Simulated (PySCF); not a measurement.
**A series of single points on Mo**

System: Mo (Im-3m, 1 atom in the cell).
Method: Kohn-Sham DFT of a periodic cell in Gaussian orbitals, PBE, DZVP-MOLOPT-SR/GTH-PBE, no spin polarisation (PySCF 2.14.0).

The 5 runs differ only in the geometry, by an even scaling of the cell at fixed fractional positions. The structure derives from a Materials Project entry.

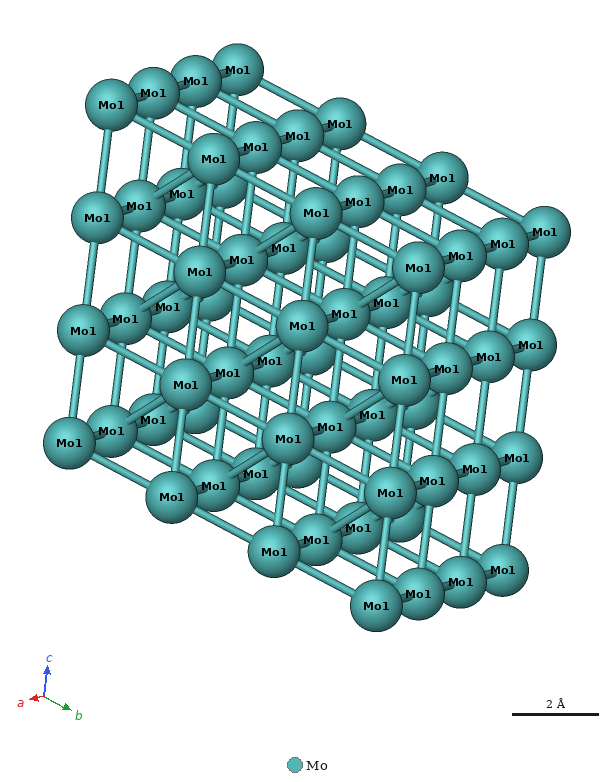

Figure 1. The structure of run 3 (ball-and-stick view of the cell of the calculation, repeated 3 × 3 × 3, seen slightly off an axis; atoms are numbered from 1 in the order of the input). An atom can appear more than once, as a periodic image.

### Input of run 3
```python
import json
import numpy as np
from pyscf.pbc import gto, scf, dft, df
from pyscf.pbc.tools import pyscf_ase
import spglib
from ase import Atoms
from ase.io import read

conv = read('Mo.cif')
a, x, z = spglib.find_primitive((conv.cell[:], conv.get_scaled_positions(), conv.numbers), symprec=1e-4)
atoms = Atoms(z, cell=a, scaled_positions=x, pbc=True)
cell = pyscf_ase.cell_from_ase(atoms)
cell.basis = 'DZVP-MOLOPT-SR-GTH-q14'
cell.pseudo = 'GTH-PBE-q14'
cell.ke_cutoff = 76  # hartree
cell.exp_to_discard = 0.02
cell.precision = 1e-08
cell.space_group_symmetry = True
cell.symmorphic = False
cell.max_memory = 5880  # MB
cell.verbose = 4
cell.build()

res = {}
kpts = cell.make_kpts([4, 4, 4], space_group_symmetry=True, time_reversal_symmetry=True)
cell.space_group_symmetry = False  # the mesh holds the operations; no search on the supercells of the integral code
mf = dft.KRKS(cell, kpts, xc='pbe')
mf = mf.multigrid_numint()
mf = mf.smearing(sigma=0.00183747, method='fermi')  # hartree
mf.conv_tol = 1e-07
mf.max_cycle = 60

atoms.calc = pyscf_ase.PySCF(method=mf)
print('ASE energy = %.8f eV' % atoms.get_potential_energy())
mf = atoms.calc.method_scan
res.update(converged=bool(mf.converged), e_tot=mf.e_tot, nelec=cell.nelectron, nao=cell.nao, mesh=list(map(int, cell.mesh)), a=cell.lattice_vectors().tolist(), coords=cell.atom_coords().tolist(),
           mo_energy=[np.real(x).tolist() for x in mf.mo_energy], mo_occ=[np.real(x).tolist() for x in mf.mo_occ])
res.update(e_free=mf.e_free, e_zero=mf.e_zero)
res.update(kpts=kpts.kpts_scaled_ibz.tolist(), weights=kpts.weights_ibz.tolist())
res['parts'] = {k: float(np.real(v)) for k, v in mf.scf_summary.items() if np.isscalar(v)}
json.dump(res, open('results.json', 'w'))
if not mf.converged:
    raise SystemExit('SCF not converged')

print('levels (eV)')
for i, kp in enumerate(res['kpts'][:40]):
    print('k %7.4f %7.4f %7.4f  ' % tuple(kp), ' '.join('%.3f' % (x * 27.211386) for x in res['mo_energy'][i][:12]))

mf = mf.to_khf()  # unfold to the whole mesh
kpts = mf.kpts
# Mulliken populations
dm, s = np.asarray(mf.make_rdm1()), np.asarray(mf.get_ovlp())
sites = cell.aoslice_by_atom()[:, 2:]
tot = np.einsum('kij,kji->i', dm, s).real / len(kpts)
res['mulliken'] = [cell.atom_charge(i) - tot[a0:a1].sum() for i, (a0, a1) in enumerate(sites)]
print('Mulliken charges', np.round(res['mulliken'], 5))
res['done'] = True
json.dump(res, open('results.json', 'w'))
```

### File Mo.cif of run 3
```
data_Mo
_cell_length_a 3.14635812
_cell_length_b 3.14635812
_cell_length_c 3.14635812
_cell_angle_alpha 90.00000000
_cell_angle_beta 90.00000000
_cell_angle_gamma 90.00000000
_space_group_name_H-M_alt 'Im-3m'
_space_group_name_Hall '-I 4 2 3'
_space_group_IT_number 229
loop_
_space_group_symop_operation_xyz
'x,y,z'
'-x,-y,-z'
'-y,x,z'
'y,-x,-z'
'-x,-y,z'
'x,y,-z'
'y,-x,z'
'-y,x,-z'
'x,-y,-z'
'-x,y,z'
'-y,-x,-z'
'y,x,z'
'-x,y,-z'
'x,-y,z'
'y,x,-z'
'-y,-x,z'
'z,x,y'
'-z,-x,-y'
'z,-y,x'
'-z,y,-x'
'z,-x,-y'
'-z,x,y'
'z,y,-x'
'-z,-y,x'
'-z,x,-y'
'z,-x,y'
'-z,-y,-x'
'z,y,x'
'-z,-x,y'
'z,x,-y'
'-z,y,x'
'z,-y,-x'
'y,z,x'
'-y,-z,-x'
'x,z,-y'
'-x,-z,y'
'-y,z,-x'
'y,-z,x'
'-x,z,y'
'x,-z,-y'
'-y,-z,x'
'y,z,-x'
'-x,-z,-y'
'x,z,y'
'y,-z,-x'
'-y,z,x'
'x,-z,y'
'-x,z,-y'
'x+1/2,y+1/2,z+1/2'
'-x+1/2,-y+1/2,-z+1/2'
'-y+1/2,x+1/2,z+1/2'
'y+1/2,-x+1/2,-z+1/2'
'-x+1/2,-y+1/2,z+1/2'
'x+1/2,y+1/2,-z+1/2'
'y+1/2,-x+1/2,z+1/2'
'-y+1/2,x+1/2,-z+1/2'
'x+1/2,-y+1/2,-z+1/2'
'-x+1/2,y+1/2,z+1/2'
'-y+1/2,-x+1/2,-z+1/2'
'y+1/2,x+1/2,z+1/2'
'-x+1/2,y+1/2,-z+1/2'
'x+1/2,-y+1/2,z+1/2'
'y+1/2,x+1/2,-z+1/2'
'-y+1/2,-x+1/2,z+1/2'
'z+1/2,x+1/2,y+1/2'
'-z+1/2,-x+1/2,-y+1/2'
'z+1/2,-y+1/2,x+1/2'
'-z+1/2,y+1/2,-x+1/2'
'z+1/2,-x+1/2,-y+1/2'
'-z+1/2,x+1/2,y+1/2'
'z+1/2,y+1/2,-x+1/2'
'-z+1/2,-y+1/2,x+1/2'
'-z+1/2,x+1/2,-y+1/2'
'z+1/2,-x+1/2,y+1/2'
'-z+1/2,-y+1/2,-x+1/2'
'z+1/2,y+1/2,x+1/2'
'-z+1/2,-x+1/2,y+1/2'
'z+1/2,x+1/2,-y+1/2'
'-z+1/2,y+1/2,x+1/2'
'z+1/2,-y+1/2,-x+1/2'
'y+1/2,z+1/2,x+1/2'
'-y+1/2,-z+1/2,-x+1/2'
'x+1/2,z+1/2,-y+1/2'
'-x+1/2,-z+1/2,y+1/2'
'-y+1/2,z+1/2,-x+1/2'
'y+1/2,-z+1/2,x+1/2'
'-x+1/2,z+1/2,y+1/2'
'x+1/2,-z+1/2,-y+1/2'
'-y+1/2,-z+1/2,x+1/2'
'y+1/2,z+1/2,-x+1/2'
'-x+1/2,-z+1/2,-y+1/2'
'x+1/2,z+1/2,y+1/2'
'y+1/2,-z+1/2,-x+1/2'
'-y+1/2,z+1/2,x+1/2'
'x+1/2,-z+1/2,y+1/2'
'-x+1/2,z+1/2,-y+1/2'
loop_
_atom_site_label
_atom_site_type_symbol
_atom_site_symmetry_multiplicity
_atom_site_Wyckoff_symbol
_atom_site_fract_x
_atom_site_fract_y
_atom_site_fract_z
_atom_site_occupancy
Mo1 Mo 2 a 0.0000000000 0.0000000000 0.0000000000 1
```

Command:
```bash
OMP_NUM_THREADS=4 python -u run.py > log
```

Lattice vectors (Å) and fractional positions of run 3:
```
  -1.573179    1.573179    1.573179
   1.573179   -1.573179    1.573179
   1.573179    1.573179   -1.573179
Mo  0.000000  0.000000  0.000000
```

Run 2 has the same physical settings and fractional positions; its lattice vectors (Å) are:
```
  -1.562404    1.562404    1.562404
   1.562404   -1.562404    1.562404
   1.562404    1.562404   -1.562404
```

### Results, with one run withheld

```csv
run,volume per atom (Å³),"free energy per atom, from the lowest run given (meV)"
1,14.938,42.16
2,15.256,?
3,15.574,2.15
4,15.892,0.00
5,16.209,8.24
```

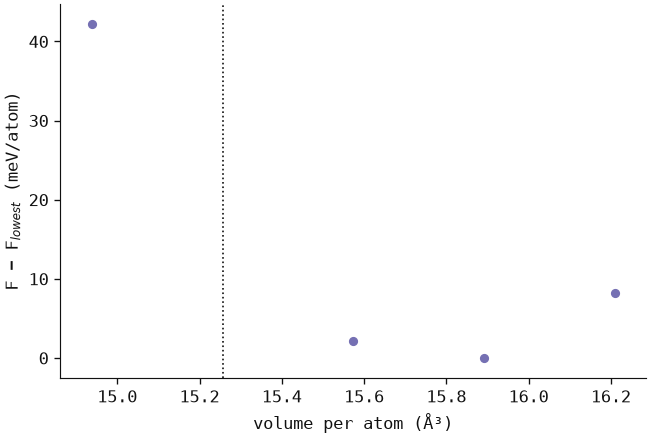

Figure 2. Free energy per atom of the runs given; the dotted line marks run 2.

What should run 2 give?

A quadratic polynomial in V^(−2/3) (the Birch–Murnaghan form), fitted to the 4 runs given, misses them by at most 0.01 meV per atom. With x = V^(−2/3) − 0.15989 Å⁻², it reads F = 0.77368 + 2442.6 x + 1.179e+06 x² (meV per atom). At run 2 it gives 15.79 meV per atom, and the run itself gives 15.90. The fit has its minimum at 15.794 Å³ per atom, where V d²F/dV² gives 268 GPa: the bulk modulus at this level, since symmetry fixes the shape and the positions.

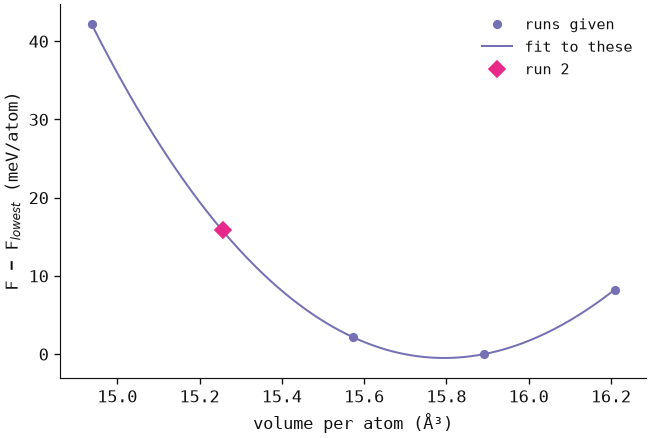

Figure 3. The fit and the withheld run.

### Output, shortened to warnings, some set-up lines, iterations and results (run 2)
```
k-points in IBZ                         weights
k-points in IBZ                         weights
k-points in IBZ                         weights
[...]
cycle= 1 E= -68.0909343575532  delta_E= -0.223  |g|=  4.5  |ddm|= 29.4
cycle= 2 E= -68.1383484807261  delta_E= -0.0474  |g|= 3.36  |ddm|= 31.4
cycle= 3 E= -68.2349421572101  delta_E= -0.0966  |g|= 0.0685  |ddm|= 13.7
cycle= 4 E= -68.23497363485  delta_E= -3.15e-05  |g|= 0.00313  |ddm|= 0.268
cycle= 5 E= -68.2349737264325  delta_E= -9.16e-08  |g|= 2.56e-06  |ddm|= 0.0123
    sigma = 0.00183747  Optimized mu = 0.807951858472  entropy = 0.000480553434564
nelec by numeric integration = 13.999999999999988
    Total E(T) = -68.2349737264306  Free energy = -68.2349746094331  E0 = -68.2349741679318
Extra cycle  E= -68.2349737264306  delta_E= 1.89e-12  |g|= 4.58e-07  |ddm|= 1.19e-05
converged SCF energy = -68.2349737264306
ASE energy = -1856.76821013 eV
levels (eV)
k  0.0000  0.0000  0.0000   -40.671 -12.743 -12.743 -12.743 14.805 20.725 20.725 20.725 23.874 23.874 39.906 39.906
k  0.0000  0.0000  0.2500   -40.533 -13.522 -12.986 -12.749 16.785 19.544 20.531 23.231 23.312 24.028 39.298 39.699
k  0.0000  0.0000  0.5000   -40.391 -14.248 -13.221 -12.756 16.638 18.607 23.874 23.904 24.544 27.076 34.257 36.398
k  0.0000  0.0000  0.7500   -40.533 -13.522 -12.986 -12.749 16.785 19.544 20.531 23.231 23.312 24.028 39.298 39.699
k  0.0000  0.2500  0.0000   -40.533 -13.522 -12.986 -12.749 16.785 19.544 20.531 23.231 23.312 24.028 39.298 39.699
k  0.0000  0.2500  0.2500   -40.391 -13.976 -13.381 -12.902 18.027 19.057 20.372 23.494 24.717 28.627 35.230 36.736
k  0.0000  0.2500  0.5000   -40.391 -13.976 -13.381 -12.902 18.027 19.057 20.372 23.494 24.717 28.627 35.230 36.736
k  0.0000  0.2500  0.7500   -40.533 -13.522 -12.986 -12.749 16.785 19.544 20.531 23.231 23.312 24.028 39.298 39.699
k  0.0000  0.5000  0.0000   -40.391 -14.248 -13.221 -12.756 16.638 18.607 23.874 23.904 24.544 27.076 34.257 36.398
k -0.0000  0.5000  0.2500   -40.391 -13.976 -13.381 -12.902 18.027 19.057 20.372 23.494 24.717 28.627 35.230 36.736
k  0.0000  0.5000  0.5000   -40.391 -14.248 -13.221 -12.756 16.638 18.607 23.874 23.904 24.544 27.076 34.257 36.398
k  0.0000  0.5000  0.7500   -40.391 -13.976 -13.381 -12.902 18.027 19.057 20.372 23.494 24.717 28.627 35.230 36.736
k -0.0000  0.7500  0.0000   -40.533 -13.522 -12.986 -12.749 16.785 19.544 20.531 23.231 23.312 24.028 39.298 39.699
k  0.0000  0.7500  0.2500   -40.533 -13.522 -12.986 -12.749 16.785 19.544 20.531 23.231 23.312 24.028 39.298 39.699
k -0.0000  0.7500  0.5000   -40.391 -13.976 -13.381 -12.902 18.027 19.057 20.372 23.494 24.717 28.627 35.230 36.736
k  0.0000  0.7500  0.7500   -40.391 -13.976 -13.381 -12.902 18.027 19.057 20.372 23.494 24.717 28.627 35.230 36.736
k  0.2500 -0.0000 -0.0000   -40.533 -13.522 -12.986 -12.749 16.785 19.544 20.531 23.231 23.312 24.028 39.298 39.699
k  0.2500 -0.0000  0.2500   -40.391 -13.976 -13.381 -12.902 18.027 19.057 20.372 23.494 24.717 28.627 35.230 36.736
k  0.2500  0.0000  0.5000   -40.391 -13.976 -13.381 -12.902 18.027 19.057 20.372 23.494 24.717 28.627 35.230 36.736
k  0.2500  0.0000  0.7500   -40.533 -13.522 -12.986 -12.749 16.785 19.544 20.531 23.231 23.312 24.028 39.298 39.699
[...]
```

Notes: Points of doubt noted for this run: coarse mesh. The k-point mesh is coarse for a cell of this size, so the results may not be converged.

Run times: 5 timed runs behind this took 19 to 27 s of wall time each (median 25 s), on 4 threads of Intel Xeon Platinum 8488C (Sapphire Rapids). The hosts were shared with other jobs.
